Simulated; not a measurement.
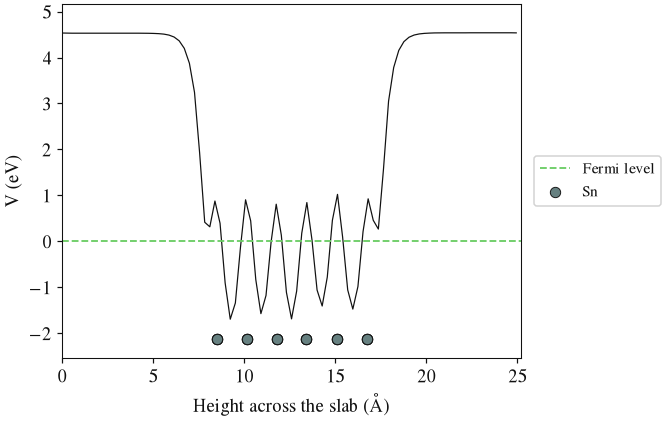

Plane-averaged electrostatic potential energy of an electron across the slab; circles at the bottom mark the heights of the atoms (positions after relaxation).

Structure: a (100) slab cut from Sn (Fd-3m), 24 atoms in the cell; a = 9.30 Å, b = 9.30 Å, c = 25.22 Å, α = 90.00°, β = 90.00°, γ = 90.00°.

Method: DFT PBE+D3(BJ), scalar-relativistic, plane waves, PAW, no spin polarisation, 3×3×1 k mesh, 420 eV cutoff, Gaussian smearing of 0.1 eV.

### Read off the work function of each face.

The work function is 4.52 eV on the top face and 4.51 eV on the bottom face. The two vacuum levels nearly agree, so the slab has next to no dipole along its normal.

### How thick are slab and vacuum?

The outermost atoms are 8.3 Å apart, which leaves 16.9 Å of vacuum in a cell 25.2 Å high.

Time and hardware: a run of the PBE+D3(BJ) relaxation behind this (24 atoms in its input) took 2.1 min of wall time on 4 threads of Intel Xeon 6975P-C (Granite Rapids), with a peak memory of 6.6 GiB. The host was shared with other jobs. The program was a development build.
